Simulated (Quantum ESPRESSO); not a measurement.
# Energy-loss spectra of BaO at finite momentum, part 2 of 2

What would EELS show for BaO at finite q? The cell comes from an older database entry, whose edges can differ from later determinations, mostly by under a per cent.

Quantum ESPRESSO 7.5; DFT, PBE, plane waves with norm-conserving potentials (PseudoDojo), scalar-relativistic, Liouville-Lanczos linear response at finite momentum transfer.

So far. Step 2 (Ground state): There is a gap, 2.08 eV on this mesh (points off the mesh can give less).

The database entry behind the starting cell differs from later determinations by our own check (about 0.7 % short), so it need not match the best structure at ambient conditions.

**4. Loss function, TDDFT (continued)**

|q| = 0.30 Å⁻¹. The momentum lies along (1.00, 0.00, 0.00); sum at mesh points, not converged in k. The loss function −Im 1/ε(q,E), q = 0.30 Å⁻¹ by energy loss; read off at these points:

```tsv
energy loss (eV)	loss function −Im 1/ε(q,E), q = 0.30 Å⁻¹
0.0	0
2.0	0.00310
4.0	0.00794
6.0	0.0260
8.0	0.223
10.0	0.350
12.0	0.406
14.0	0.414
16.0	0.410
18.0	0.423
20.0	0.485
22.0	0.641
24.0	0.972
26.0	1.43
27.3	1.55
28.0	1.51
30.0	1.27
32.0	1.06
34.0	0.861
36.0	0.617
38.0	0.407
40.0	0.276
```

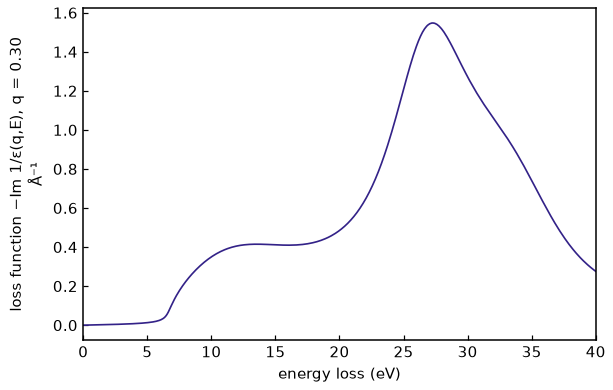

Loss function −Im 1/ε(q,E), q = 0.30 Å⁻¹ against energy loss.

The loss function −Im 1/ε(q,E), q = 0.30 Å⁻¹ has its highest peak at 27.3 eV.

**5. Loss function, RPA**

Contents of eels.in:

```
&lr_input
  prefix = 'x'
  outdir = './tmp'
  restart = .false.
/
&lr_control
  calculator = 'lanczos'
  itermax = 300
  q1 = 0.18569
  q2 = 0.0
  q3 = 0.0
  approximation = 'RPA_with_CLFE'
  pseudo_hermitian = .true.
/
```

Contents of spectrum.in:

```
&lr_input
  prefix = 'x'
  outdir = './tmp'
  eels = .true.
  itermax0 = 300
  itermax = 20000
  extrapolation = 'osc'
  epsil = 0.02205
  units = 1
  start = 0.0
  end = 40
  increment = 0.08
/
```

The run is started by

```bash
$ mpirun -n 4 turbo_eels.x -nk 4 -in eels.in
$ turbo_spectrum.x -in spectrum.in
```

Output:

```text
[banner, memory and clock lines left out]

     IMPORTANT: XC functional enforced from input :
     Exchange-correlation= PBE
                           (   1   4   3   4   0   0   0)
     Any further DFT definition will be discarded

     G-vector sticks info

     I. Timrov, N. Vast, R. Gebauer, and S. Baroni,
     Electron energy loss and inelastic x-ray scattering cross sections
     from time-dependent density-functional perturbation theory
     Phys. Rev. B 88, 064301 (2013); ibid. 91, 139901 (2015).

     I. Timrov, N. Vast, R. Gebauer, and S. Baroni,
[...]
Lanczos iteration:    299
     alpha(00000299)=  0.000000
     beta (00000299)= 45.629061
     gamma(00000299)= 45.629061
     z1=       1  0.000000000000000E+00  0.000000000000000E+00

     Lanczos iteration:    300
     alpha(00000300)=  0.000000
     beta (00000300)= 45.808352
     gamma(00000300)= 45.808352
     z1=       1 -0.480689102706902E-02 -0.225045253140049E-13
     End of Lanczos iterations

     Finished linear response calculation...

                                        0.00s GPU  (     150 calls)
                                        0.00s GPU  (    2700 calls)

     US routines

     EELS routines
                                        0.00s GPU  (     150 calls)
```

Run time: 3 min. Hardware: 4 MPI ranks of Arm Neoverse V1, shared host; peak memory 0.17 GiB.

Read-outs, printed or worked out from the files:

| Item | Value |
| --- | --- |
| f-sum rule violated by | 30.1 % |

|q| = 0.30 Å⁻¹. The momentum lies along (1.00, 0.00, 0.00); sum at mesh points, not converged in k. Loss function −Im 1/ε(q,E), q = 0.30 Å⁻¹ against energy loss; read off at these points:

```tsv
energy loss (eV)	loss function −Im 1/ε(q,E), q = 0.30 Å⁻¹
0.0	0
2.5	0.00392
5.0	0.0120
7.5	0.164
10.0	0.359
12.5	0.429
15.0	0.431
17.5	0.426
20.0	0.474
22.5	0.648
25.0	1.04
27.5	1.34
30.0	1.18
32.5	1.01
35.0	0.807
37.5	0.504
40.0	0.298
```

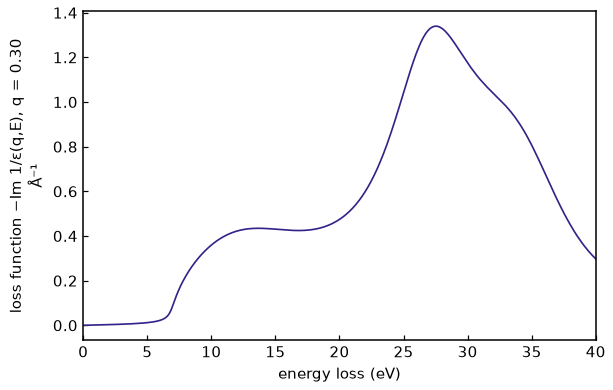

Loss function −Im 1/ε(q,E), q = 0.30 Å⁻¹ against energy loss.

The loss function −Im 1/ε(q,E), q = 0.30 Å⁻¹ has its highest peak at 27.5 eV.

**6. Summary of results**

* centre of weight of the strongest loss peak in the window (loss function, TDDFT, q = 0.30 per Å): 28.2 eV

What this shows: At q = 0.30 Å⁻¹ the loss function has distinct maxima near 27.3 eV. Heights and fine structure depend on the k-mesh and the broadening typed, and on the length of the Lanczos chain. Spin-orbit coupling is left out although heavy atoms are present. The window ends at 40 eV, and stronger loss can lie above it. Excitons are missing, and the PBE gap shifts the onset of loss.

[Machine, clock, banner and «Message from routine» lines are left out of the logs.]

[Logs are printed without paths, hosts, clocks, repeated set-up lines and the standing remarks that a program may print on its own settings, such as how far it seeks lower states.]

[Hosts, paths, dates, database ids (printed as entryN), source tags and the programs' standing remarks are cut or masked in the printed files.]
